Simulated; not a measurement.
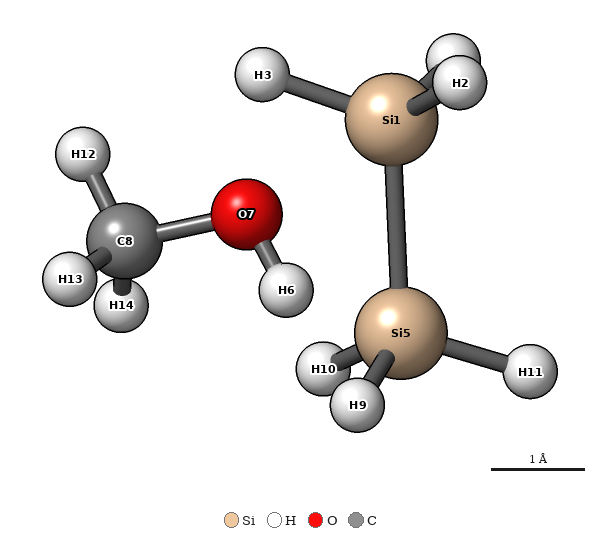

*The input geometry (ball-and-stick view, seen at a tilt; atoms are numbered from 1 in the order of the input).*

Bond lengths as drawn: C–H 1.09 to 1.10 Å, C–O 1.41 Å, H–O 0.96 Å, H–Si 1.48 to 1.49 Å and Si–Si 2.34 Å.

CH10OSi2: single-point calculation

CH10OSi2, computed with RKS PBE0-D4/def2-TZVPP.

The geometry is the reactant side of a reaction. The reaction was set up to form Si1–O7 and H2–H6 and to break Si1–H2 and H6–O7 (atoms counted from 1 in the order of the input); sticks are drawn by distance alone. The geometry comes from this level: PBE0-D4/def2-TZVP.

Log:
```
Functional definition: PBE0
  name "PBE0"
  cite "Adamo & Barone, J. Chem. Phys. 110, 6158 (1999) doi:10.1063/1.478522"
  cite "Perdew, Burke & Ernzerhof, Phys. Rev. Lett. 77, 3865 (1996) doi:10.1103/PhysRevLett.77.3865"
  parent pbe
  parameter a = 0.25
  parameter kappa = 0.804
  parameter beta = 0.06672455060314922
  exchange = (1 - a)*pbe_x(kappa = kappa, mu = beta*pi^2/3) + a*exact_x
  correlation = pbe_c(beta = beta)
1503 factors; their error is unknown
mean field evaluation 1: about -18988.4652 eV, gradient 4.8e1 eV
mean field evaluation 2: about -18985.4727 eV, gradient 6.4e1 eV
mean field evaluation 4: about -18992.9968 eV, gradient 2.9e0 eV
mean field evaluation 8: about -18993.0424 eV, gradient 3.8e-2 eV
mean field -18993.04243545 eV, -697.9814355563 hartree, gradient 6.0e-5 eV, S^2 0.000000; 0 other end points of the search recorded, 0 dependent functions left out
reference -18993.04247395 eV, -697.9814369711 hartree; 26, 26 occupied and 260, 260 virtual orbitals, 1503 factors
Total energy: -18993.26464078 eV, -697.9896014515 hartree
```

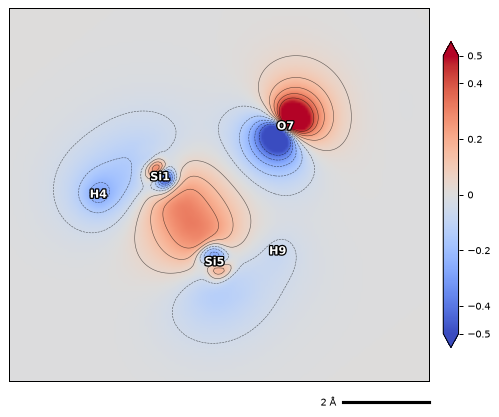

*The HOMO on the plane of atoms H4, Si1 and Si5 (values in Å⁻³ᐟ²; the overall sign is arbitrary).*

By Hirshfeld shares it lies mainly on O7 (40 %), Si1 (15 %), Si5 (15 %) and C8 (10 %). Its energy is −8.05 eV.

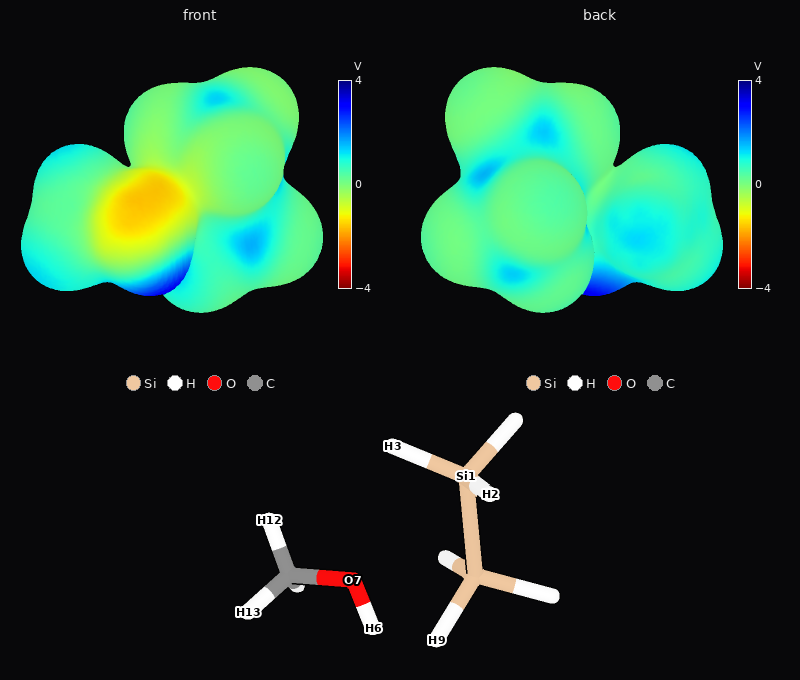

*The molecular electrostatic potential painted on the density surface at 0.004 e/bohr³, seen at a tilt and from behind; red is negative and blue positive. The bare structure is drawn below in the same view.*

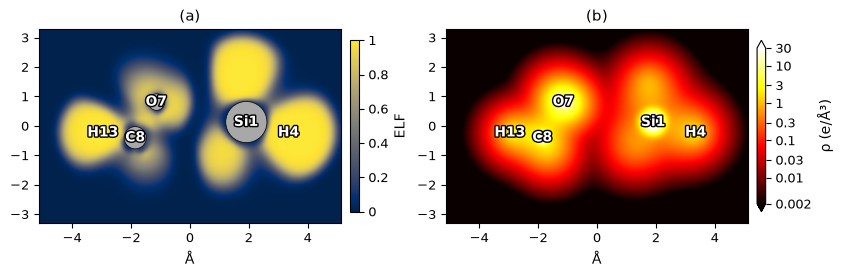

*(a) electron localisation function; (b) total electron density on the plane of atoms O7, C8 and H13. Grey discs, where drawn, cover atomic cores.*

The section cuts through Si, H, O and C sites. C–O (1.41 Å): ρ at the midpoint is about 2.1 e/Å³, with its minimum of 1.8 e/Å³ about 0.5 Å from C; the ELF peaks at about 0.90 between the atoms, which marks a polar covalent bond. Si–H (1.49 Å): ρ is about 0.79 e/Å³ halfway; the ELF climbs to about 1 towards the hydrogen.

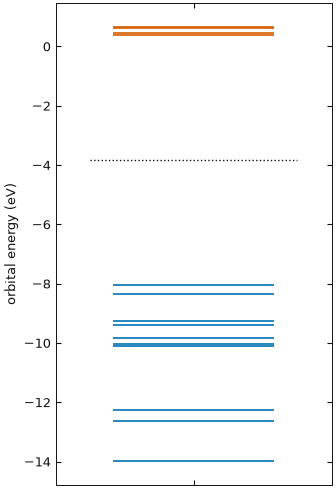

*Orbital energies near the frontier; the dotted line parts filled from empty levels, and levels within 0.02 eV of each other stand side by side.*

Highest filled −8.05 eV, lowest empty 0.38 eV, 8.43 eV apart.

The run was set up as follows.

The input:
```yaml
crystal:
  periodic: [false, false, false]
  atoms:
    - {symbol: Si, position_ang: [-0.691820, -1.168934, 1.255652]}
    - {symbol: H, position_ang: [0.621024, -1.536236, 1.841086]}
    - {symbol: H, position_ang: [-0.851338, -1.754103, -0.098884]}
    - {symbol: H, position_ang: [-1.761568, -1.741248, 2.124396]}
    - {symbol: Si, position_ang: [-1.008728, 1.148766, 1.239781]}
    - {symbol: H, position_ang: [1.890691, 0.554381, -0.388177]}
    - {symbol: O, position_ang: [1.572023, -0.289806, -0.715943]}
    - {symbol: C, position_ang: [0.997017, -0.087563, -1.988137]}
    - {symbol: H, position_ang: [0.094834, 1.878316, 0.554478]}
    - {symbol: H, position_ang: [-2.278495, 1.495357, 0.543657]}
    - {symbol: H, position_ang: [-1.090955, 1.665640, 2.633479]}
    - {symbol: H, position_ang: [0.620204, -1.053040, -2.325770]}
    - {symbol: H, position_ang: [1.730619, 0.271571, -2.718910]}
    - {symbol: H, position_ang: [0.156490, 0.616898, -1.956605]}
basis:
  gaussian: {orbitals: def2-TZVPP}
hamiltonian: {xc: pbe0, dispersion: d4}
output: {orbitals: {seedname: orbitals}}
```

Launched with:
```bash
dft run in.yaml --threads 8 --pin off --events-out ev --progress --plain --max-ram 19148MiB
```

Key numbers:

- outcome: converged
- total energy: −18993.2646 eV
- mean-field energy: −18993.0425 eV
- dispersion energy: −0.2222 eV
- SCF solution under orbital rotations: stable
- HOMO: −8.05 eV
- LUMO: 0.38 eV
- hardware: 8 threads of Arm Neoverse V1, 23 GiB of memory available, shared host
- wall time: 1.9 s (CPU time 13 s)
- peak memory: 0.76 GiB
